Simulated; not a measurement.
## Run report: CH₃SSi (charge +1), single-point calculation

- system: CH₃SSi, charge +1
- method: RKS r2SCAN-D4/def2-TZVPP

The geometry is a minimum found at another level. The geometry comes from this level: PBE0-D4/def2-TZVP.

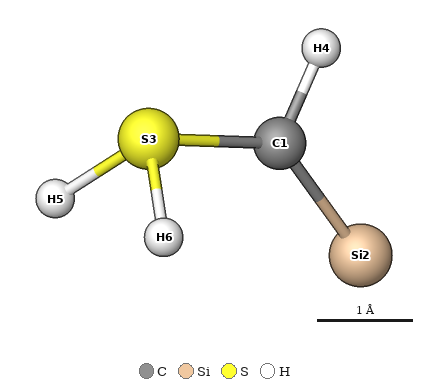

The input geometry (ball-and-stick view, seen at a tilt; atoms are numbered from 1 in the order of the input). Bond lengths as drawn: C–H 1.10 Å, C–S 1.72 Å, C–Si 1.74 Å and H–S 1.36 Å.

Input file:
```yaml
crystal:
  periodic: [false, false, false]
  atoms:
    - {symbol: C, position_ang: [0.472417, 0.256992, -0.555137]}
    - {symbol: Si, position_ang: [1.946578, -0.646797, -0.699454]}
    - {symbol: S, position_ang: [-0.947014, 0.226572, 0.420051]}
    - {symbol: H, position_ang: [0.393484, 1.082732, -1.270472]}
    - {symbol: H, position_ang: [-1.363337, -1.063837, 0.406619]}
    - {symbol: H, position_ang: [-0.502129, 0.144338, 1.698393]}
basis:
  gaussian: {orbitals: def2-TZVPP}
total_charge: 1
hamiltonian: {xc: r2scan, dispersion: d4}
```

Hardware: 2 threads of Arm Neoverse V2, 23 GiB of memory available, shared host.

Launch command:
```bash
dft run in.yaml --threads 2 --pin off --events-out ev --progress --plain --max-ram 4352MiB
```

Log:
```
Functional definition: r2SCAN
  name "r2SCAN"
  cite "Furness, Kaplan, Ning, Perdew & Sun, J. Phys. Chem. Lett. 11, 8208 (2020) doi:10.1021/acs.jpclett.0c02405"
  cite "Furness, Kaplan, Ning, Perdew & Sun, J. Phys. Chem. Lett. 11, 9248 (2020) doi:10.1021/acs.jpclett.0c03077"
  parent r2scan
  parameter k0 = 0.174
  parameter k1 = 0.065
  parameter a1 = 4.9479
  exchange = r2scan_x(k0 = k0, k1 = k1, a1 = a1)
  correlation = r2scan_c
929 factors; their error is unknown
mean field evaluation 1: about -19769.9587 eV, gradient 8.5e1 eV
mean field evaluation 2: about -19680.5707 eV, gradient 1.5e2 eV
mean field evaluation 4: about -19785.6957 eV, gradient 2.2e1 eV
mean field evaluation 8: about -19787.2915 eV, gradient 9.6e-2 eV
mean field evaluation 16: about -19787.2651 eV, gradient 3.9e-5 eV
mean field -19787.26511181 eV, -727.1685805689 hartree, gradient 3.9e-5 eV, S^2 0.000000; 0 other end points of the search recorded, 0 dependent functions left out
reference -19787.26512201 eV, -727.1685809439 hartree; 19, 19 occupied and 138, 138 virtual orbitals, 929 factors
Total energy: -19787.29182693 eV, -727.1695623315 hartree
```

Summary:

- outcome: converged
- total energy: −19787.2918 eV
- mean-field energy: −19787.2651 eV
- dispersion energy: −0.0267 eV
- SCF solution under orbital rotations: stable
- wall time: 2.4 s (CPU time 4.4 s)
- peak memory: 0.18 GiB
